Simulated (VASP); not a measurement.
# How the atoms sit in LaAlGe

LaAlGe, tetragonal, space group I4₁md (No. 109), a = 4.274 Å and c = 14.604 Å. The picture shows the structure after relaxing cell and atoms with LDA in VASP.

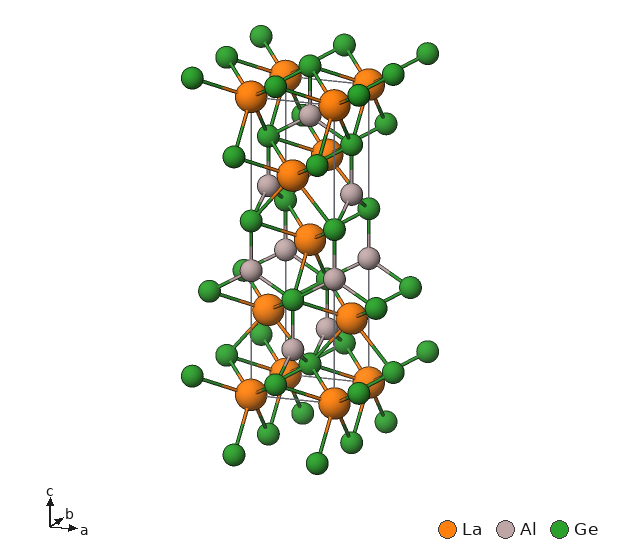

Thin lines mark the conventional cell. Atoms beyond the cell are drawn where they complete the neighbours of those inside.

**How many Ge atoms surround each La, and how are they arranged?** Six Ge, at the corners of a trigonal prism, 3.24–3.26 Å away.

**How many Ge atoms surround each Al, and how are they arranged?** Three Ge, in a flat triangle, 2.43–2.46 Å away.

The relaxed cell's volume is 4.3 % smaller than the measured one.

Run time: 19 min on 4 MPI ranks of Intel Xeon 6975P-C (Granite Rapids), shared host (VASP, cell relaxation, LDA, spin-orbit, LaAlGe, 6 atoms, k-mesh 6×6×6, cutoff 410 eV).
